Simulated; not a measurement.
# C₃H₉AlO: single points with varied inputs

Aim: run C₃H₉AlO under a spread of inputs, and see what each costs and gives.

The runs use an electronic-structure code, Gaussian basis; the settings change from run to run.

### 1 The geometry

An earlier PBE0-D4 in a triple-zeta def2 set relaxation fixed the geometry.

SMILES `CC(C)[O][AlH2]`, 14 atoms, charge 0, spin multiplicity 1.

Atoms are counted from 1 here; the program's logs count them from 0.

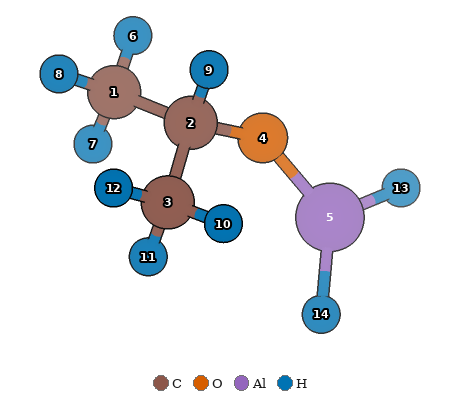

The geometry (carbon brown, oxygen orange, aluminium purple, hydrogen blue); atoms are numbered from 1 in the order of the file.

### 2 PBEsol/cc-pVTZ

Options: charge -1, multiplicity 2, D3(BJ) dispersion.

in.yaml

```yaml
crystal:
  periodic: [false, false, false]
  atoms:
    - {symbol: C, position_ang: [-1.229671, 0.390508, 1.166634]}
    - {symbol: C, position_ang: [0.178889, 0.141727, 0.661666]}
    - {symbol: C, position_ang: [0.401126, -1.315026, 0.302317]}
    - {symbol: O, position_ang: [0.439021, 0.998713, -0.418766]}
    - {symbol: Al, position_ang: [0.794707, 0.992871, -2.061957]}
    - {symbol: H, position_ang: [-1.367571, 1.447527, 1.399843]}
    - {symbol: H, position_ang: [-1.961122, 0.107928, 0.403810]}
    - {symbol: H, position_ang: [-1.429973, -0.194382, 2.067622]}
    - {symbol: H, position_ang: [0.882149, 0.412086, 1.461964]}
    - {symbol: H, position_ang: [1.420547, -1.480290, -0.054974]}
    - {symbol: H, position_ang: [-0.290776, -1.628673, -0.485174]}
    - {symbol: H, position_ang: [0.238484, -1.955974, 1.172131]}
    - {symbol: H, position_ang: [0.938483, 2.417878, -2.725396]}
    - {symbol: H, position_ang: [0.972805, -0.364391, -2.860822]}
basis:
  gaussian: {orbitals: cc-pVTZ}
total_charge: -1
magnetization: {spin_polarized: true, initial_magnetization: 1}
hamiltonian: {xc: {name: PBEsol}, dispersion: d3bj}
output: {forces: true}
```

Command:

```sh
$ dft run in.yaml --threads 4 --pin off --events-out ev --progress --plain --max-ram 10444MiB
```

What it wrote, shortened:

```text
Functional definition: PBEsol
  name "PBEsol"
  cite "Perdew et al., Phys. Rev. Lett. 100, 136406 (2008) doi:10.1103/PhysRevLett.100.136406"
  cite "Perdew, Burke & Ernzerhof, Phys. Rev. Lett. 77, 3865 (1996) doi:10.1103/PhysRevLett.77.3865"
  parent pbesol
[...]
1472 factors; their error is unknown
[...]
mean field -11859.06284034 eV, -435.8125210211 hartree, gradient 1.5e-5 eV, S^2 0.753528; 1 other end points of the search recorded, 0 dependent functions left out
[...]
reference -11859.06289428 eV, -435.8125230032 hartree; 25, 24 occupied and 255, 256 virtual orbitals, 1472 factors
Total energy: -11859.17219798 eV, -435.8165398400 hartree
Atom 0 at    -1.229671     0.390508     1.166634 Å, force     0.147168    -0.130737     0.034069 eV/Å
Atom 1 at     0.178889     0.141727     0.661666 Å, force     0.032303     0.579414    -1.217322 eV/Å
Atom 2 at     0.401126    -1.315026     0.302317 Å, force    -0.066945     0.086446     0.141963 eV/Å
Atom 3 at     0.439021     0.998713    -0.418766 Å, force    -0.656770    -0.302472     2.505365 eV/Å
Atom 4 at     0.794707     0.992871    -2.061957 Å, force     0.411751    -0.108568    -1.710020 eV/Å
Atom 5 at    -1.367571     1.447527     1.399843 Å, force    -0.018632     0.333684     0.029731 eV/Å
Atom 6 at    -1.961122     0.107928     0.403810 Å, force    -0.172272    -0.053396    -0.296970 eV/Å
Atom 7 at    -1.429973    -0.194382     2.067622 Å, force    -0.109969    -0.227005     0.379210 eV/Å
Atom 8 at     0.882149     0.412086     1.461964 Å, force     0.357339     0.037092     0.529007 eV/Å
Atom 9 at     1.420547    -1.480290    -0.054974 Å, force     0.277242     0.048579    -0.166758 eV/Å
Atom 10 at    -0.290776    -1.628673    -0.485174 Å, force    -0.180377    -0.000605    -0.281429 eV/Å
Atom 11 at     0.238484    -1.955974     1.172131 Å, force    -0.073791    -0.273514     0.368475 eV/Å
Atom 12 at     0.938483     2.417878    -2.725396 Å, force     0.018193     0.448600    -0.132644 eV/Å
Atom 13 at     0.972805    -0.364391    -2.860822 Å, force     0.034761    -0.437517    -0.182677 eV/Å
Dipole moment:    -0.550457    -0.662946     1.594352 e Å
```

It took 6.5 s on 4 threads of Arm Neoverse V1, shared host.

Largest force 2.608 eV/Å, ⟨S²⟩ 0.754.

### 3 B2PLYP/aug-pcseg-2

This run has multiplicity 3, relativity set to scalar.

in.yaml: that of step 2 with these lines changed.

```diff
@@ -18,6 +18,4 @@
 basis:
-  gaussian: {orbitals: cc-pVTZ}
-total_charge: -1
-magnetization: {spin_polarized: true, initial_magnetization: 1}
-hamiltonian: {xc: {name: PBEsol}, dispersion: d3bj}
-output: {forces: true}
+  gaussian: {orbitals: aug-pcseg-2}
+magnetization: {spin_polarized: true, initial_magnetization: 2}
+hamiltonian: {xc: {name: B2PLYP}, pseudopotentials: {relativity: scalar}}
```

The command is unchanged.

What it wrote, shortened:

```text
Functional definition: B2PLYP
  name "B2PLYP"
  cite "Grimme, J. Chem. Phys. 124, 034108 (2006) doi:10.1063/1.2148954"
  cite "Becke, Phys. Rev. A 38, 3098 (1988) doi:10.1103/PhysRevA.38.3098"
  cite "Lee, Yang & Parr, Phys. Rev. B 37, 785 (1988) doi:10.1103/PhysRevB.37.785"
[...]
2636 factors; integrals over basis functions are off by at most 1.0e-3 eV
[...]
mean field -11897.96583881 eV, -437.2421798455 hartree, gradient 2.1e-6 eV, S^2 2.019707; 8 other end points of the search recorded, 0 dependent functions left out
9 core orbitals not correlated: weight in the atoms' cores, before any rotation towards them, 1.000 or more for the frozen orbitals, at most 0.000 for the correlated occupied ones
reference -11897.96608438 eV, -437.2421888701 hartree; 16, 14 occupied and 416, 418 virtual orbitals, 2636 factors
second order -28.41152758 eV of doubles, -0.00000000 eV of singles
Total energy: -11905.63719683 eV, -437.5240970528 hartree
Relativity: scalar
```

Run time: 4.8 min. Hardware: 4 threads of Arm Neoverse V1, shared host; peak memory 4 GiB.

⟨S²⟩ 2.020.

### 4 RPA/aug-pcseg-2

Options: atoms shaken by 0.15 Å, high accuracy.

in.yaml

```yaml
crystal:
  periodic: [false, false, false]
  atoms:
    - {symbol: C, position_ang: [-1.168594, 0.391309, 1.013381]}
    - {symbol: C, position_ang: [0.135276, 0.304340, 0.467828]}
    - {symbol: C, position_ang: [0.226556, -1.480344, 0.463109]}
    - {symbol: O, position_ang: [0.211735, 0.940441, -0.445693]}
    - {symbol: Al, position_ang: [1.183780, 0.758924, -1.957276]}
    - {symbol: H, position_ang: [-1.275460, 1.407796, 1.644070]}
    - {symbol: H, position_ang: [-1.932576, 0.057640, 0.659193]}
    - {symbol: H, position_ang: [-1.303241, -0.162324, 1.911141]}
    - {symbol: H, position_ang: [0.723642, 0.413702, 1.531923]}
    - {symbol: H, position_ang: [1.226518, -1.656124, -0.159544]}
    - {symbol: H, position_ang: [-0.471887, -1.608444, -0.598657]}
    - {symbol: H, position_ang: [0.397740, -1.893876, 1.476512]}
    - {symbol: H, position_ang: [1.014518, 2.443520, -2.714633]}
    - {symbol: H, position_ang: [0.796367, -0.319098, -2.925746]}
basis:
  gaussian: {orbitals: aug-pcseg-2}
hamiltonian: {xc: {name: HF}}
correlation: {method: rpa}
accuracy: high
```

Launched as before.

What it wrote:

```text
Functional definition: HF
  name "HF"
  cite "Fock, Z. Phys. 61, 126 (1930) doi:10.1007/BF01340294"
  parent pbe
  exchange = exact_x
  correlation = 0
6628 factors; integrals over basis functions are off by at most 3.6e-9 eV
mean field evaluation 1: about -11841.7501 eV, gradient 5.1e1 eV
mean field evaluation 2: about -11841.9400 eV, gradient 5.1e1 eV
mean field evaluation 4: about -11848.4164 eV, gradient 5.6e0 eV
mean field evaluation 8: about -11848.5294 eV, gradient 4.1e-1 eV
mean field evaluation 16: about -11848.5302 eV, gradient 2.2e-8 eV
mean field -11848.53022248 eV, -435.4254544540 hartree, gradient 2.2e-8 eV, S^2 0.000000; 1 other end points of the search recorded, 0 dependent functions left out
9 core orbitals not correlated: weight in the atoms' cores, before any rotation towards them, 1.000 or more for the frozen orbitals, at most 0.000 for the correlated occupied ones
reference -11848.53022248 eV, -435.4254544540 hartree; 15, 15 occupied and 417, 417 virtual orbitals, 6628 factors
Total energy: -11877.34175069 eV, -436.4842585866 hartree
```

Run time: 2.6 min. Hardware: 4 threads of Arm Neoverse V1, shared host; peak memory 7.6 GiB.

### 5 B3LYP5/aug-cc-pVDZ

Set apart from the defaults: density fitting with def2-universal-jkfit, a grid of angular degree 11.

in.yaml

```yaml
crystal:
  periodic: [false, false, false]
  atoms:
    - {symbol: C, position_ang: [-1.229671, 0.390508, 1.166634]}
    - {symbol: C, position_ang: [0.178889, 0.141727, 0.661666]}
    - {symbol: C, position_ang: [0.401126, -1.315026, 0.302317]}
    - {symbol: O, position_ang: [0.439021, 0.998713, -0.418766]}
    - {symbol: Al, position_ang: [0.794707, 0.992871, -2.061957]}
    - {symbol: H, position_ang: [-1.367571, 1.447527, 1.399843]}
    - {symbol: H, position_ang: [-1.961122, 0.107928, 0.403810]}
    - {symbol: H, position_ang: [-1.429973, -0.194382, 2.067622]}
    - {symbol: H, position_ang: [0.882149, 0.412086, 1.461964]}
    - {symbol: H, position_ang: [1.420547, -1.480290, -0.054974]}
    - {symbol: H, position_ang: [-0.290776, -1.628673, -0.485174]}
    - {symbol: H, position_ang: [0.238484, -1.955974, 1.172131]}
    - {symbol: H, position_ang: [0.938483, 2.417878, -2.725396]}
    - {symbol: H, position_ang: [0.972805, -0.364391, -2.860822]}
basis:
  gaussian: {orbitals: aug-cc-pVDZ, fitting: {mean_field: def2-universal-jkfit}, final_grid: {core_spheres: 5, valence_spheres: 4, degree: 11}}
hamiltonian: {xc: {name: B3LYP5}}
output: {forces: true}
```

Same command.

What it wrote, shortened:

```text
Functional definition: B3LYP5
  name "B3LYP5"
  cite "Stephens, Devlin, Chabalowski & Frisch, J. Phys. Chem. 98, 11623 (1994) doi:10.1021/j100096a001"
  cite "Becke, Phys. Rev. A 38, 3098 (1988) doi:10.1103/PhysRevA.38.3098"
  cite "Lee, Yang & Parr, Phys. Rev. B 37, 785 (1988) doi:10.1103/PhysRevB.37.785"
  cite "Vosko, Wilk & Nusair, Can. J. Phys. 58, 1200 (1980) doi:10.1139/p80-159"
[...]
592 factors; integrals over basis functions are off by at most 3.9e-1 eV
[...]
mean field -11899.20046365 eV, -437.2875514712 hartree, gradient 4.0e-5 eV, S^2 0.000000; 0 other end points of the search recorded, 0 dependent functions left out
[...]
reference -11899.20093326 eV, -437.2875687293 hartree; 24, 24 occupied and 176, 176 virtual orbitals, 592 factors
Total energy: -11899.20093326 eV, -437.2875687293 hartree
[...]
Atom 4 at     0.794707     0.992871    -2.061957 Å, force     0.208214    -0.131384    -0.916448 eV/Å
Atom 5 at    -1.367571     1.447527     1.399843 Å, force    -0.069569     0.223086     0.134574 eV/Å
Atom 6 at    -1.961122     0.107928     0.403810 Å, force    -0.204212     0.014585    -0.171342 eV/Å
Atom 7 at    -1.429973    -0.194382     2.067622 Å, force    -0.034809    -0.145942     0.166162 eV/Å
Atom 8 at     0.882149     0.412086     1.461964 Å, force     0.114999    -0.012136     0.230707 eV/Å
Atom 9 at     1.420547    -1.480290    -0.054974 Å, force     0.139232     0.000891    -0.066187 eV/Å
Atom 10 at    -0.290776    -1.628673    -0.485174 Å, force    -0.117652     0.029248    -0.116786 eV/Å
Atom 11 at     0.238484    -1.955974     1.172131 Å, force    -0.007280    -0.238592     0.170014 eV/Å
Atom 12 at     0.938483     2.417878    -2.725396 Å, force    -0.013424     0.017971    -0.023563 eV/Å
Atom 13 at     0.972805    -0.364391    -2.860822 Å, force     0.005413    -0.043413    -0.056536 eV/Å
Dipole moment:    -0.029715    -0.197712     0.141068 e Å
```

It took 1.7 s on 4 threads of Arm Neoverse V1, shared host.

Largest force 0.949 eV/Å, dipole 1.18 D.

### 6 CAM-B3LYP/def2-mTZVP

Set apart from the defaults: a grid of angular degree 47, a point charge of 1.00 e beside it.

in.yaml: that of step 5 with these lines changed.

```diff
@@ -18,4 +18,3 @@
 basis:
-  gaussian: {orbitals: aug-cc-pVDZ, fitting: {mean_field: def2-universal-jkfit}, final_grid: {core_spheres: 5, valence_spheres: 4, degree: 11}}
-hamiltonian: {xc: {name: B3LYP5}}
-output: {forces: true}
+  gaussian: {orbitals: def2-mTZVP, final_grid: {core_spheres: 20, valence_spheres: 16, degree: 47}, point_charges: [{charge: 1.00, position_ang: [4.054, 0.345, -0.281]}]}
+hamiltonian: {xc: {name: CAM-B3LYP}}
```

The command is unchanged.

What it wrote, shortened:

```text
Functional definition: CAM-B3LYP
  name "CAM-B3LYP"
  cite "Yanai, Tew & Handy, Chem. Phys. Lett. 393, 51 (2004) doi:10.1016/j.cplett.2004.06.011"
  cite "Iikura, Tsuneda, Yanai & Hirao, J. Chem. Phys. 115, 3540 (2001) doi:10.1063/1.1383587"
  cite "Becke, Phys. Rev. A 38, 3098 (1988) doi:10.1103/PhysRevA.38.3098"
  cite "Lee, Yang & Parr, Phys. Rev. B 37, 785 (1988) doi:10.1103/PhysRevB.37.785"
  cite "Vosko, Wilk & Nusair, Can. J. Phys. 58, 1200 (1980) doi:10.1139/p80-159"
[...]
  # Exact exchange under (alpha + beta erf(omega r))/r, Becke's under what is left of 1/r.
[...]
1348 factors; their error is unknown
396 factors; integrals over basis functions are off by at most 1.2e-5 eV
[...]
mean field -11902.10725918 eV, -437.3943742366 hartree, gradient 7.4e-5 eV, S^2 0.000000; 0 other end points of the search recorded, 0 dependent functions left out
reference -11902.10741316 eV, -437.3943798955 hartree; 24, 24 occupied and 106, 106 virtual orbitals, 1348 factors
Total energy: -11902.10741316 eV, -437.3943798955 hartree
```

Wall time 2.4 s (4 threads of Arm Neoverse V1, shared host).

(Part 1 of 2 ends here.)
